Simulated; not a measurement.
System: rocksalt RbBr, space group Fm-3m, 2 atoms in the primitive cell, in a cell relaxed beforehand; cubic a = 6.923 Å. Here all lengths are changed by ±0.5 %, and the atoms are carried along without relaxing. Method: r2SCAN, built-in PAW set, no spin polarisation, no spin-orbit coupling, 6×6×6 k mesh, 500 eV cutoff, fixed occupations.

Unstrained, the conduction levels that are followed lie 4.89 eV (Γ), 6.09 eV (X) and 7.22 eV (L) above the valence top at Γ.

Q: How will the band edges respond?

A: For each 1 % of strain: −77 meV at Γ, +29 meV at X and −77 meV at L. Over dlnV = 3 % that gives deformation potentials of −2.6 eV at Γ, +1.0 eV at X and −2.6 eV at L, against the valence top.

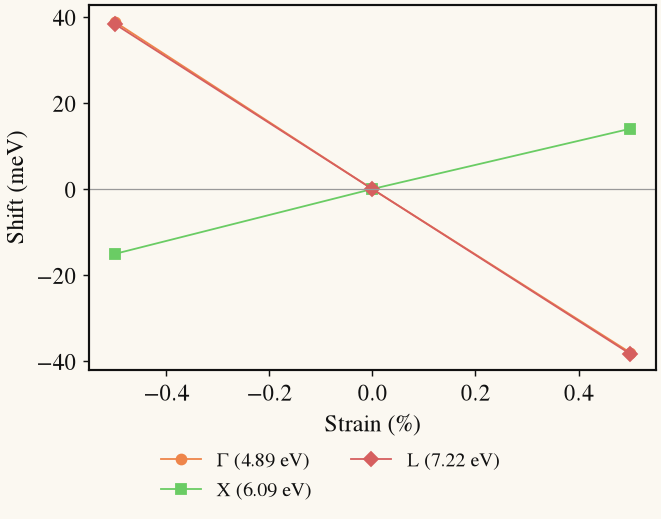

Shifts of the lowest conduction level at the points named, against the centre of the valence top at Γ (unstrained energies in the legend).

Spin-orbit coupling is left out, which matters for Br. The PAW data sets were made with another functional. LDA, GGA and most meta-GGA functionals understate gaps.

Timing: 3 timed runs behind this (inputs of 2 atoms) took 4.4 to 4.5 s of wall time each, on one thread of Arm Neoverse V2. Launch command: `dft run input.yaml --threads 1 --pin off --max-ram 3072MiB --backend cpu --events-out ev --progress --plain --runs-dir out`. The hosts were shared with other jobs. The program was a development build.
